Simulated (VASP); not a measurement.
# The band structure of CdS, by element

Greenockite (CdS) (space group P6₃mc, No. 186), with a = 4.136 Å and c = 6.713 Å. Calculated in VASP with the TB-mBJ functional (a plane-wave cutoff of 350 eV and 6 × 6 × 4 k-points). The size of the dots shows how much of each state lies on each element, as shares of the weight projected on atoms.

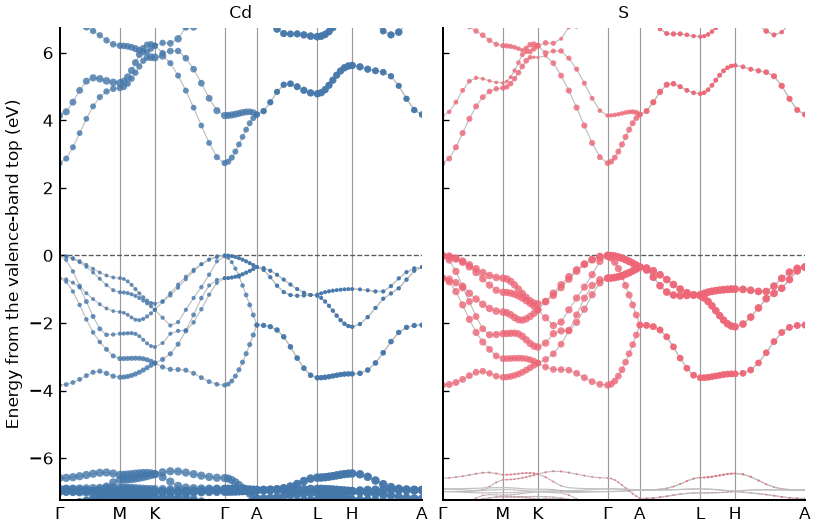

At the valence-band top, at Γ, 79 % of the weight lies on S and 21 % on Cd. At the conduction-band bottom, at Γ, 55 % of the weight lies on Cd and 45 % on S. Both band edges lie at Γ on this path. The smallest gap on the path, 2.73 eV, is a vertical one to within 0.01 eV. Spin–orbit coupling isn't included.

The run (VASP, SCF and bands, TB-mBJ, CdS, 4 atoms, k-mesh 6×6×4, cutoff 350 eV) took 1.9 min on 8 MPI ranks of Intel Xeon Platinum 8488C (Sapphire Rapids), shared host.
